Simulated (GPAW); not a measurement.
A computed Ag L₃-edge spectrum of one site in a crystal of Ag. Method: GPAW, LDA, excited-electron core hole (neutral cell) in a small cell, dipole transitions, broadening that rises with energy.

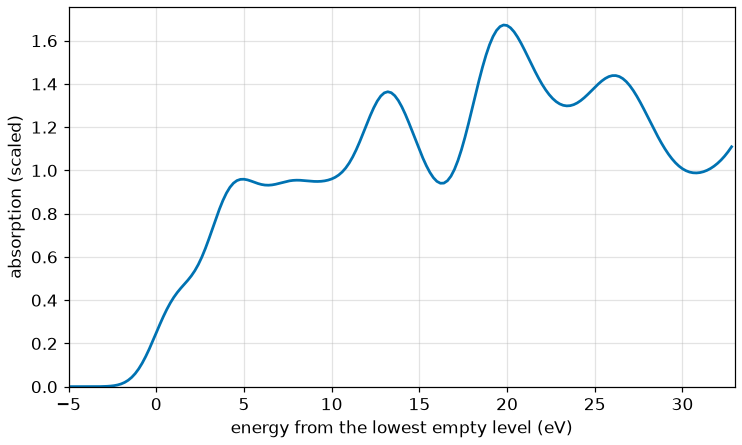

Energy from the lowest empty level; intensity scaled to a mean of 1 over the first 20 eV.

This is not the structure that Ag takes at ambient pressure and room temperature (fcc); it is a model or a phase of other conditions.

Question: What surroundings does the absorber have?

At an L edge the dipole rule selects empty d and s states; the absorber's d shell is nominally full, so the onset shows only d character mixed into the empty bands. It is atom 1 of Ag (Im-3m), with 8 Ag at 2.87 Å and 6 Ag at 3.31 Å (cube and octahedron, as in bcc, site symmetry m-3m). Its main maxima below 30 eV lie at 5.0 eV (0.96), 13.2 eV (1.36), 19.8 eV (1.67) and 26.2 eV (1.44). A near-edge spectrum doesn't fix the structure by itself; it is matched against candidates. Only the L₃ part is meant: spin–orbit coupling of the core level isn't computed and the L₂ copy isn't added. The script folds with a Gaussian, whereas the core hole's own line is a Lorentzian, so the onset is too steep and the first peak too high. Lifetime broadening is put in by hand, and intensities beyond about 20 eV depend on it and on the partial waves. The structure is a computed Materials Project entry and may be a hypothetical form.

What the underlying runs cost (GPAW, LDA, Ag, cutoff 430 eV), all on 4 MPI ranks of Arm Neoverse V2, shared host:

| run | atoms | k-mesh | spectrum's k-mesh | empty bands | core hole | wall time |
| --- | --- | --- | --- | --- | --- | --- |
| SCF | 1 | 10×10×10 | – | – | – | 4.2 s |
| core-level spectrum | 15 | 5×5×5 | 5×5×5 | 164 | XCH | 8.5 min |

[Hosts, paths, dates, database ids (printed as entryN), source tags and the programs' standing remarks are cut or masked in the printed files.]

[Lists of maxima count a maximum above −3 eV only where it reaches 4 % of the highest in the window and stands out from its surroundings by 2 % of it (1.5 % where it reaches 55 %); shoulders and weaker maxima are passed over, and of the rest the first, up to two pre-edge ones and the few strongest are named.]
